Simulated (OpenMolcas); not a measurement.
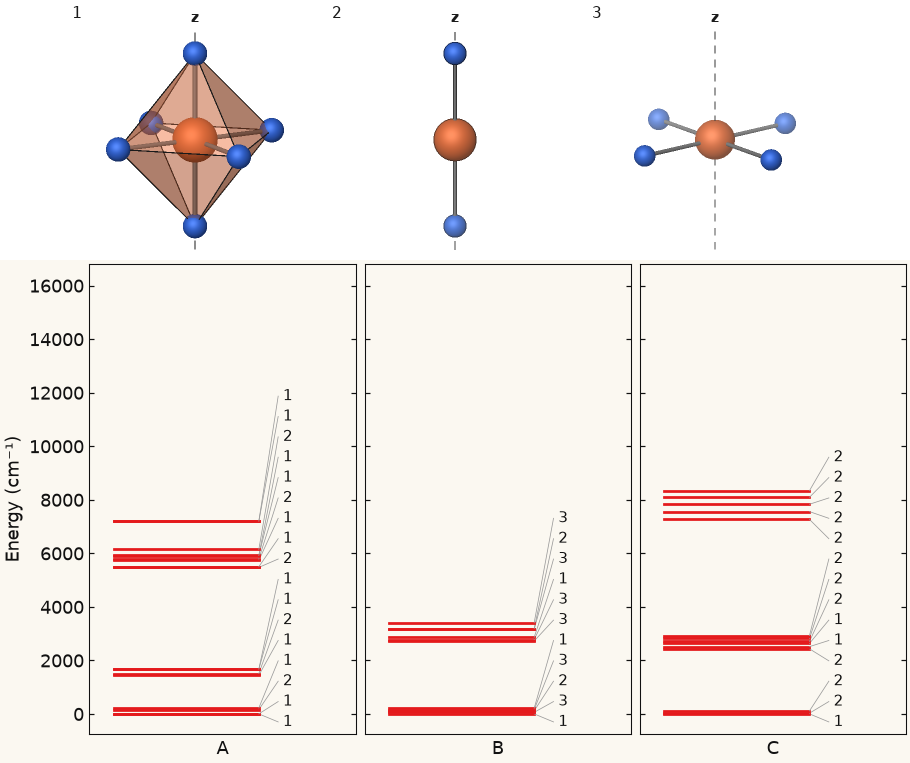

Fe⁴⁺ (3d⁴) among point charges in three arrangements (top) and its lowest levels in each (bottom, numbers are degeneracies). Computed with OpenMolcas: state-averaged SS-CASPT2, IPEA shift 0.25, imaginary shift 0.1 hartree, closed shells 3s 3p correlated, active space 4 electrons in the shell 3d, basis ANO-RCC-VDZP, DKH2 scalar Hamiltonian, spin-orbit coupling by RASSI with atomic mean-field integrals.

(1) 6 point charges of −2.2 e at 1.95 Å, arranged as: octahedron (Oh)
(2) 2 point charges of −2 e at 2.14 Å, arranged as: linear (D∞h)
(3) 4 point charges of −2 e at 2.26 Å, arranged as: square (D4h)

Match the level schemes to the arrangements.

A is (3). The ground level is A₁, non-degenerate, 100 % from states of spin multiplicity 5. The next level lies only 0.44 cm⁻¹ higher, so the two form a quasi-doublet; the first real gap is 159 cm⁻¹. B is (1). The ground level is A₁, non-degenerate, 100 % from states of spin multiplicity 5. The next level lies at 58 cm⁻¹ (T₁). C is (2). The ground level is non-degenerate, 100 % from states of spin multiplicity 5. The next level lies at 27 cm⁻¹.

Limits of the model: point charges lack covalency, field too small at true ligand charges; small active space favours high spin, ground spin may be wrong.

Time and hardware: 3 timed runs behind this took 3.2 to 11 s of wall time each, on one thread of various Arm Neoverse and Intel Xeon processors. Launch command: `OMP_NUM_THREADS=1 MOLCAS_MEM=1689 MOLCAS_PROJECT=a pymolcas a.inp > a.log`. The hosts were shared with other jobs.
